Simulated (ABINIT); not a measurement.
# Cs (Im-3m): phonons and their coupling to the electrons, part 3 of 5

Aim: phonons of metallic Cs (Im-3m) and how strongly they couple to the electrons.

ABINIT 10.8.3; DFT PBEsol, scalar-relativistic, plane waves, PseudoDojo norm-conserving pseudopotentials.

So far. Step 3 (Relaxing the cell and atoms): The volume changes by -2.7 % in this run and stands -2.7 % from the first cell. The relaxed cell has a = 6.011 Å (conventional setting).

## 7. Dispersion

anaddb transforms the dynamical matrices to force constants and back along the path; points of the mesh come back as solved, but for the sum rule and, in polar crystals, the LO-TO term at Γ; the rest is interpolation.

File anaddb.abi:

```
ddb_filepath "all_DDB"
output_file "anaddb.abo"
outdata_prefix "anaddb"
ifcflag 1
ngqpt 4 4 4
nqshft 1
q1shft 0.0 0.0 0.0
asr 1
chneut 0
dipdip 0
dipquad 0
quadquad 0
enunit 0
eivec 0
nph1l 62
qph1l 
    0.0 0.0 0.0 1.0
    0.05 -0.05 0.05 1.0
    0.1 -0.1 0.1 1.0
    0.15 -0.15 0.15 1.0
    0.2 -0.2 0.2 1.0
    0.25 -0.25 0.25 1.0
    0.3 -0.3 0.3 1.0
    0.35 -0.35 0.35 1.0
    0.4 -0.4 0.4 1.0
    0.45 -0.45 0.45 1.0
    0.5 -0.5 0.5 1.0
    0.45 -0.45 0.5 1.0
    0.4 -0.4 0.5 1.0
    0.35 -0.35 0.5 1.0
    0.3 -0.3 0.5 1.0
    0.25 -0.25 0.5 1.0
    0.2 -0.2 0.5 1.0
    0.15 -0.15 0.5 1.0
    0.1 -0.1 0.5 1.0
    0.05 -0.05 0.5 1.0
    0.0 0.0 0.5 1.0
    0.0 0.0 0.45 1.0
    0.0 0.0 0.4 1.0
    0.0 0.0 0.35 1.0
    0.0 0.0 0.3 1.0
    0.0 0.0 0.25 1.0
    0.0 0.0 0.2 1.0
    0.0 0.0 0.15 1.0
    0.0 0.0 0.1 1.0
    0.0 0.0 0.05 1.0
    0.0 0.0 0.0 1.0
    0.025 0.025 0.025 1.0
    0.05 0.05 0.05 1.0
    0.075 0.075 0.075 1.0
    0.1 0.1 0.1 1.0
    0.125 0.125 0.125 1.0
    0.15 0.15 0.15 1.0
    0.175 0.175 0.175 1.0
    0.2 0.2 0.2 1.0
    0.225 0.225 0.225 1.0
    0.25 0.25 0.25 1.0
    0.275 0.175 0.275 1.0
    0.3 0.1 0.3 1.0
    0.325 0.025 0.325 1.0
    0.35 -0.05 0.35 1.0
    0.375 -0.125 0.375 1.0
    0.4 -0.2 0.4 1.0
    0.425 -0.275 0.425 1.0
    0.45 -0.35 0.45 1.0
    0.475 -0.425 0.475 1.0
    0.5 -0.5 0.5 1.0
    0.25 0.25 0.25 1.0
    0.225 0.225 0.275 1.0
    0.2 0.2 0.3 1.0
    0.175 0.175 0.325 1.0
    0.15 0.15 0.35 1.0
    0.125 0.125 0.375 1.0
    0.1 0.1 0.4 1.0
    0.075 0.075 0.425 1.0
    0.05 0.05 0.45 1.0
    0.025 0.025 0.475 1.0
    0.0 0.0 0.5 1.0
```

File mrgddb.in:

```
all_DDB
merged
8
dfpt_gammao_DDB
dfpt_qo_DS1_DDB
dfpt_qo_DS2_DDB
dfpt_qo_DS3_DDB
dfpt_qo_DS4_DDB
dfpt_qo_DS5_DDB
dfpt_qo_DS6_DDB
dfpt_qo_DS7_DDB
```

Command:

```bash
$ mrgddb < mrgddb.in > mrgddb.log
$ OMP_NUM_THREADS=1 anaddb anaddb.abi > anaddb.log
```

Numbers of over 12 decimals in the logs are rounded to 6 here.

anaddb.abo, the main output file:

```text
[banners, grids, parts of the stress and lines that vanish by symmetry left out]
-outvars_anaddb: echo values of input variables ----------------------

 Flags :
[...]
Phonon wavevector (reduced coordinates) :  0.00000  0.00000  0.00000
 Phonon energies in Hartree :
[...]
Phonon frequencies in cm-1    :
-  0.000000E+00  0.000000E+00  0.000000E+00
[...]
Phonon wavevector (reduced coordinates) :  0.05000 -0.05000  0.05000
 Phonon energies in Hartree :
[...]
Phonon frequencies in cm-1    :
-  4.914959E+00  4.914959E+00  5.861762E+00
[...]
Phonon wavevector (reduced coordinates) :  0.10000 -0.10000  0.10000
 Phonon energies in Hartree :
[...]
Phonon frequencies in cm-1    :
-  9.779023E+00  9.779023E+00  1.151237E+01
[...]
Phonon wavevector (reduced coordinates) :  0.15000 -0.15000  0.15000
 Phonon energies in Hartree :
[...]
Phonon frequencies in cm-1    :
-  1.451588E+01  1.451588E+01  1.674215E+01
  Phonon wavevector (reduced coordinates) :  0.20000 -0.20000  0.20000
 Phonon energies in Hartree :
[...]
Phonon frequencies in cm-1    :
-  1.901848E+01  1.901848E+01  2.136825E+01
  Phonon wavevector (reduced coordinates) :  0.25000 -0.25000  0.25000
 Phonon energies in Hartree :
[...]
Phonon frequencies in cm-1    :
-  2.316293E+01  2.316293E+01  2.527589E+01
  Phonon wavevector (reduced coordinates) :  0.30000 -0.30000  0.30000
 Phonon energies in Hartree :
[...]
Phonon frequencies in cm-1    :
-  2.682335E+01  2.682335E+01  2.843909E+01
  Phonon wavevector (reduced coordinates) :  0.35000 -0.35000  0.35000
 Phonon energies in Hartree :
[...]
Phonon frequencies in cm-1    :
-  2.987460E+01  2.987460E+01  3.089270E+01
  Phonon wavevector (reduced coordinates) :  0.40000 -0.40000  0.40000
 Phonon energies in Hartree :
[...]
Phonon frequencies in cm-1    :
-  3.218858E+01  3.218858E+01  3.267108E+01
  Phonon wavevector (reduced coordinates) :  0.45000 -0.45000  0.45000
 Phonon energies in Hartree :
[...]
Phonon frequencies in cm-1    :
-  3.364125E+01  3.364125E+01  3.376558E+01
  Phonon wavevector (reduced coordinates) :  0.50000 -0.50000  0.50000
 Phonon energies in Hartree :
[...]
Phonon frequencies in cm-1    :
-  3.413753E+01  3.413753E+01  3.413753E+01
  Phonon wavevector (reduced coordinates) :  0.45000 -0.45000  0.50000
 Phonon energies in Hartree :
[...]
Phonon frequencies in cm-1    :
-  3.365028E+01  3.388937E+01  3.419085E+01
  Phonon wavevector (reduced coordinates) :  0.40000 -0.40000  0.50000
 Phonon energies in Hartree :
[...]
Phonon frequencies in cm-1    :
-  3.222087E+01  3.316353E+01  3.435147E+01
  Phonon wavevector (reduced coordinates) :  0.35000 -0.35000  0.50000
 Phonon energies in Hartree :
[...]
Phonon frequencies in cm-1    :
-  2.994254E+01  3.201405E+01  3.461873E+01
[...]
Phonon wavevector (reduced coordinates) :  0.17500  0.17500  0.32500
 Phonon energies in Hartree :
[...]
Phonon frequencies in cm-1    :
-  2.113421E+01  2.656786E+01  3.238076E+01
  Phonon wavevector (reduced coordinates) :  0.15000  0.15000  0.35000
 Phonon energies in Hartree :
[...]
Phonon frequencies in cm-1    :
-  1.878290E+01  2.591568E+01  3.363230E+01
  Phonon wavevector (reduced coordinates) :  0.12500  0.12500  0.37500
 Phonon energies in Hartree :
[...]
Phonon frequencies in cm-1    :
-  1.637661E+01  2.516633E+01  3.468911E+01
  Phonon wavevector (reduced coordinates) :  0.10000  0.10000  0.40000
 Phonon energies in Hartree :
[...]
Phonon frequencies in cm-1    :
-  1.397572E+01  2.438674E+01  3.555092E+01
  Phonon wavevector (reduced coordinates) :  0.07500  0.07500  0.42500
 Phonon energies in Hartree :
[...]
Phonon frequencies in cm-1    :
-  1.167543E+01  2.365504E+01  3.621870E+01
  Phonon wavevector (reduced coordinates) :  0.05000  0.05000  0.45000
 Phonon energies in Hartree :
[...]
Phonon frequencies in cm-1    :
-  9.638591E+00  2.305342E+01  3.669402E+01
  Phonon wavevector (reduced coordinates) :  0.02500  0.02500  0.47500
 Phonon energies in Hartree :
[...]
Phonon frequencies in cm-1    :
-  8.145084E+00  2.265663E+01  3.697845E+01
  Phonon wavevector (reduced coordinates) :  0.00000  0.00000  0.50000
 Phonon energies in Hartree :
[...]
Phonon frequencies in cm-1    :
-  7.576490E+00  2.251790E+01  3.707312E+01
-
```

The job ended after 0.78 s (1 thread of Intel Xeon Platinum 8488C (Sapphire Rapids), shared host).

Read from the output:

* lowest frequency on the path: 0 cm⁻¹

Anaddb. Phonon branches along the path, in cm⁻¹:

| point | branch 1 | branch 2 | branch 3 |
| --- | --- | --- | --- |
| Γ | 0 | 0 | 0 |
| H | 34 | 34 | 34 |
| N | 8 | 22 | 37 |
| Γ | 0 | 0 | 0 |
| P | 28 | 28 | 28 |
| H | 34 | 34 | 34 |
| jump to P | 28 | 28 | 28 |
| N | 8 | 22 | 37 |

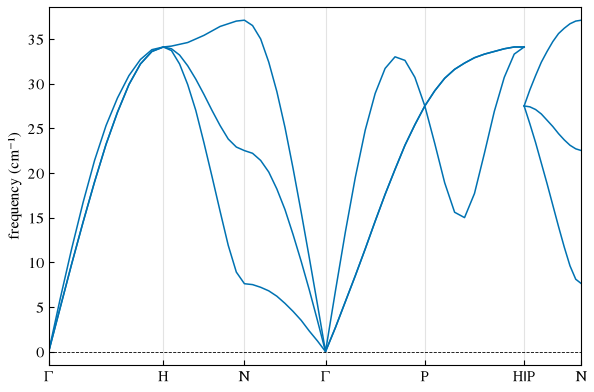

Phonon branches along the path.

All branches are real along the path.

## 8. Density of states

Sums over the zone need many more wavevectors than were solved, so the interpolation is sampled on a dense mesh.

File anaddb.abi:

```
ddb_filepath "all_DDB"
output_file "anaddb.abo"
outdata_prefix "anaddb"
ifcflag 1
ngqpt 4 4 4
nqshft 1
q1shft 0.0 0.0 0.0
asr 1
chneut 0
dipdip 0
dipquad 0
quadquad 0
prtdos 2
ng2qpt 11 11 11
dosdeltae 4.5563e-06
ntemper 11
temperinc 100.0
tempermin 0.0
```

Command:

```bash
$ OMP_NUM_THREADS=1 anaddb anaddb.abi > anaddb.log
```

anaddb.abo, the main output file:

```text
[banners, grids, parts of the stress and lines that vanish by symmetry left out]
-outvars_anaddb: echo values of input variables ----------------------

 Flags :
     ifcflag         1
 Miscellaneous information :
         asr         1
      chneut         0
 Interatomic Force Constants Inputs :
      dipdip         0
     dipquad         0
    quadquad         0
      ifcana         0
      ifcout         0
 Description of grid 1 :
        brav         1
       ngqpt         4         4         4
      nqshft         1
      q1shft
                     0.00000000E+00  0.00000000E+00  0.00000000E+00
 Phonon DOS information :
   dosdeltae  4.55630000E-06
    dossmear  4.55633525E-06
 Description of grid 2 (Fourier interp. or BZ sampling):
      ng2qpt        11        11        11
      ngrids         4
      q2shft         0.00000000E+00  0.00000000E+00  0.00000000E+00

================================================================================

 read the DDB information and perform some checks

  ==== Info on the Cryst% object ====
 Real(R)+Recip(G) space primitive vectors, cartesian coordinates (Bohr,Bohr^-1):
 R(1)= -5.6794546  5.6794546  5.6794546  G(1)=  0.0000000  0.0880366  0.0880366
 R(2)=  5.6794546 -5.6794546  5.6794546  G(2)=  0.0880366  0.0000000  0.0880366
 R(3)=  5.6794546  5.6794546 -5.6794546  G(3)=  0.0880366  0.0880366  0.0000000
 Unit cell volume ucvol=  7.3279060E+02 bohr^3
 Angles (23,13,12)=  1.09471221E+02  1.09471221E+02  1.09471221E+02 degrees
 Time-reversal symmetry is present
 Reduced atomic positions [iatom, xred, symbol]:
    1)    0.0000000  0.0000000  0.0000000  Cs

 DDB file with 8 blocks has been read.

================================================================================

 Calculation of the interatomic forces

       Homogeneous q point set in the B.Z.
 Grid q points  :       64
  1)   0.00000000E+00  0.00000000E+00  0.00000000E+00
  2)   2.50000000E-01  0.00000000E+00  0.00000000E+00
  3)   5.00000000E-01  0.00000000E+00  0.00000000E+00
  4)  -2.50000000E-01  0.00000000E+00  0.00000000E+00
  5)   0.00000000E+00  2.50000000E-01  0.00000000E+00
  6)   2.50000000E-01  2.50000000E-01  0.00000000E+00
  7)   5.00000000E-01  2.50000000E-01  0.00000000E+00
  8)  -2.50000000E-01  2.50000000E-01  0.00000000E+00
  9)   0.00000000E+00  5.00000000E-01  0.00000000E+00
 10)   2.50000000E-01  5.00000000E-01  0.00000000E+00
 11)   5.00000000E-01  5.00000000E-01  0.00000000E+00
 12)  -2.50000000E-01  5.00000000E-01  0.00000000E+00
 13)   0.00000000E+00 -2.50000000E-01  0.00000000E+00
 14)   2.50000000E-01 -2.50000000E-01  0.00000000E+00
[...]
58)   2.50000000E-01  5.00000000E-01 -2.50000000E-01
 59)   5.00000000E-01  5.00000000E-01 -2.50000000E-01
 60)  -2.50000000E-01  5.00000000E-01 -2.50000000E-01
 61)   0.00000000E+00 -2.50000000E-01 -2.50000000E-01
 62)   2.50000000E-01 -2.50000000E-01 -2.50000000E-01
 63)   5.00000000E-01 -2.50000000E-01 -2.50000000E-01
 64)  -2.50000000E-01 -2.50000000E-01 -2.50000000E-01

 The interatomic forces have been obtained

================================================================================

 Calculation of phonon density of states

 Average speed of sound partial sums:     0.3806787015E-03 (at units)
-                                   =           0.8328 [km/s]

 Debye frequency from partial sums:     0.1645819753E-03 (Ha)
-                                 =     0.1082897377E+01 (THz)
-Debye temperature from partial sums:     0.5197087734E+02 (K)

 Average speed of sound:     0.2440983136E-03 (at units)
-                      =           0.5340 [km/s]

 Debye frequency from DOS:     0.1055330453E-03 (Ha)
-                        =     0.6943740809E+00 (THz)
-Debye temperature from DOS:     0.3332469998E+02 (K)

-
```

The job ended after 0.77 s (1 thread).

This step gave:

```
share of modes beyond 3i cm⁻¹ on the dense interpolated mesh : 0
zero-point energy per atom                                   : 4.36 meV
heat capacity at 300 K                                       : 24.91 J/(mol atoms K)
vibrational entropy at 300 K                                 : 81.56 J/(mol atoms K)
```

The phonon density of states has structure finer than the step of the table below, so its rows give means over 5 cm⁻¹, whole bins alone (the curve runs from -30 to 67 cm⁻¹). Peaks (cm⁻¹: height): 15.0: 0.114, 23.0: 0.125, 34.0: 0.287.

Tetrahedra. The phonon density of states by wavenumber; means over each step:

| wavenumber (cm⁻¹) | phonon density of states (1/cm⁻¹/cell) |
| --- | --- |
| -5 | 0 |
| 0 | 5.3e-4 |
| 5 | 0.0113 |
| 10 | 0.0672 |
| 15 | 0.0963 |
| 20 | 0.0874 |
| 25 | 0.113 |
| 30 | 0.0997 |
| 35 | 0.126 |
| 40 | 0 |

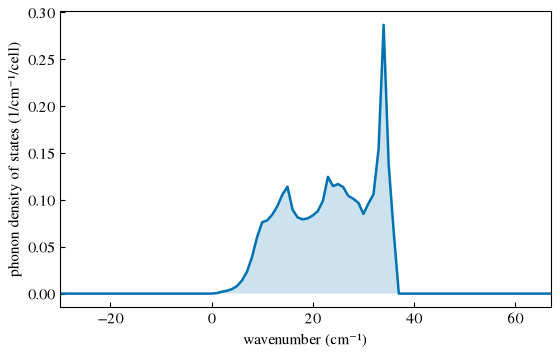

Phonon density of states against wavenumber.

Harmonic thermodynamic functions per atom, summed over the density of states scaled to three modes an atom; melting is ignored. Thermodynamic functions:

| T (K) | F_vib (meV/atom) | S (J/mol-atom/K) | C_V (J/mol-atom/K) |
| --- | --- | --- | --- |
| 0 | 4.36 | 0 | 0 |
| 50 | -5.89 | 37.38 | 23.91 |
| 100 | -30.12 | 54.27 | 24.68 |
| 200 | -96.29 | 71.46 | 24.88 |
| 300 | -175.9 | 81.56 | 24.91 |
| 400 | -264.4 | 88.73 | 24.93 |
| 500 | -359.3 | 94.29 | 24.93 |
| 600 | -459.5 | 98.84 | 24.94 |
| 700 | -563.9 | 102.7 | 24.94 |
| 800 | -672.1 | 106 | 24.94 |
| 900 | -783.5 | 108.9 | 24.94 |
| 1000 | -897.9 | 111.6 | 24.94 |

At 300 K the heat capacity has reached 100 % of the Dulong-Petit value.

## 9. Levels on a dense mesh

The coupling is a sum over pairs of states at the Fermi level and needs a much denser mesh than the density does.

File nscf.abi:

```
# bands on a dense mesh
iscf -2
getden_filepath "gso_DEN"
tolwfr 1.0d-16
nbdbuf 2
prtwf 1

# basis, mesh and filling
ecut 19.0
ngkpt 16 16 16
nshiftk 1
shiftk 0.0 0.0 0.0
istwfk *1
occopt 7
tsmear 0.01
nband 10
nstep 100
diemac 1000000.0
prtebands 0
prtgsr 0

# cell and atoms
acell 3*1.0 Angstrom
rprim 
    -3.005437946 3.005437946 3.005437946
    3.005437946 -3.005437946 3.005437946
    3.005437946 3.005437946 -3.005437946
ntypat 1
znucl 55
natom 1
typat 1
xred 
    0.0 0.0 0.0
pp_dirpath "./pseudo"
pseudos "Cs.upf"
```

Command:

```bash
$ OMP_NUM_THREADS=1 mpirun -n 4 abinit nscf.abi > nscf.log
```

nscf.abo, the main output file:

```text
[banners, grids, parts of the stress and lines that vanish by symmetry left out]
- input  file    -> nscf.abi
- output file    -> nscf.abo
- root for input  files -> nscfi
[...]
Symmetries : space group Im -3 m (#229); Bravais cI (body-center cubic)
[...]
mpw =        2916          nfft =       64000          nkpt =         145
[...]
== DATASET  1 ==================================================================
[...]
cutoff_energies: {ecut:  19.0, pawecutdg:  -1.0, }
[...]
-outvars: echo values of variables after computation
            acell      1.8897261259E+00  1.8897261259E+00  1.8897261259E+00 Bohr
================================================================================
```

It took 33 s on 4 MPI ranks; 2.2 min of CPU time.

(Part 3 of 5 ends here.)

[Host names and launcher messages were left out of these logs when they were recorded.]

[Logs are printed without paths, hosts, clocks, repeated set-up lines and the standing remarks that a program may print on its own settings, such as how far it seeks lower states.]

[Hosts, paths, dates, database ids (printed as entryN), source tags and the programs' standing remarks are cut or masked in the printed files.]
